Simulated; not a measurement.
# Charge states of V_S in Al₂ZnS₄

An S vacancy (V_S) in Al₂ZnS₄ (Fd3̄m), in a supercell of 56 atoms. The energies are PBEsol results of an electronic-structure code. Formation energies are given with chemical potentials of the pure elements. For S this is the S-rich limit, where the defect costs the most; other conditions shift all charge states alike. The solid line is the lowest formation energy, dotted lines continue each charge state, and the slope is the charge.

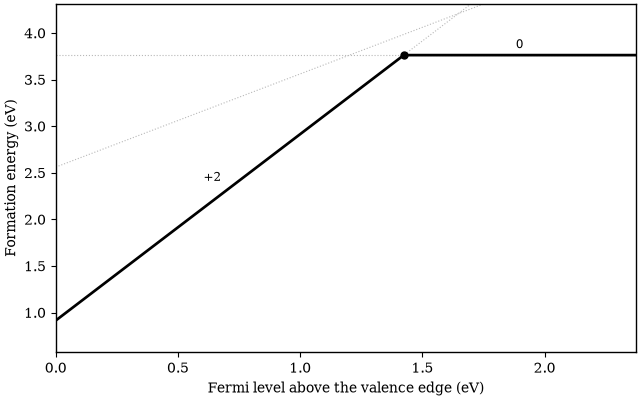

**Which charge state is the lowest with the Fermi level 0.9 eV above the valence edge, and what does the defect cost there?** +2, at 2.71 eV.

**Where is the level ε(+2/0)?** 1.42 eV above the valence edge, which is 0.95 eV below the conduction edge.

**Does it act as a donor or an acceptor when the Fermi level is in the middle of the gap?** As a donor: it is positively charged.

Charge states from +2 to 0 were run. The corrections for finite cell size reach 0.22 eV. PBEsol gives a gap of 2.37 eV, probably less than the measured one, and it can misplace deep levels by several tenths of an eV. The host's structure is taken as given; whether Al₂ZnS₄ has it at room conditions isn't tested.

Values given without a source come from calculations.

Wall times in the study that this comes from, which may hold more runs than are used here, all on 4 threads of Arm Neoverse V2, shared host:

| run | level | formula | atoms | charge | k-mesh | cutoff | runs | wall time |
| --- | --- | --- | --- | --- | --- | --- | --- | --- |
| relaxation of atoms | PBEsol | Al16Zn8S31 | 55 | 0 | 1×1×1 | 420 eV | 1 | 45 s |
| relaxation of atoms | PBEsol, spin-polarised | Al16Zn8S31 | 55 | +1 | 1×1×1 | 420 eV | 1 | 52 s |
| relaxation of atoms | PBEsol | Al16Zn8S31 | 55 | +2 | 1×1×1 | 420 eV | 1 | 38 s |
| relaxation of atoms | PBEsol | Al2ZnS4 | 56 | 0 | 1×1×1 | 420 eV | 1 | 19 s |
| SCF and bands | PBEsol | Al2ZnS4 | 14 | 0 | 5×5×5 | 420 eV | 2 | 15 to 16 s each |
| SCF, from a saved state | PBEsol | Al16Zn8S31 | 55 | 0 | 2×2×2 | 420 eV | 3 | 53 to 91 s each |
| SCF and fields at the nuclei, from a saved state | PBEsol, spin-polarised | Al16Zn8S31 | 55 | +1 | 2×2×2 | 420 eV | 1 | 2.9 min |
| SCF, from a saved state | PBEsol | Al16Zn8S31 | 55 | +2 | 2×2×2 | 420 eV | 1 | 62 s |
| SCF | PBEsol | Al2ZnS4 | 56 | 0 | 2×2×2 | 420 eV | 1 | 13 s |
| place-levels (post-processing) | PBEsol | Al16Zn8S31 | 55 | 0 | – | – | 1 | 0.33 s |

Each time is that of one step. Some steps read the files of earlier runs, which need not all be listed here.
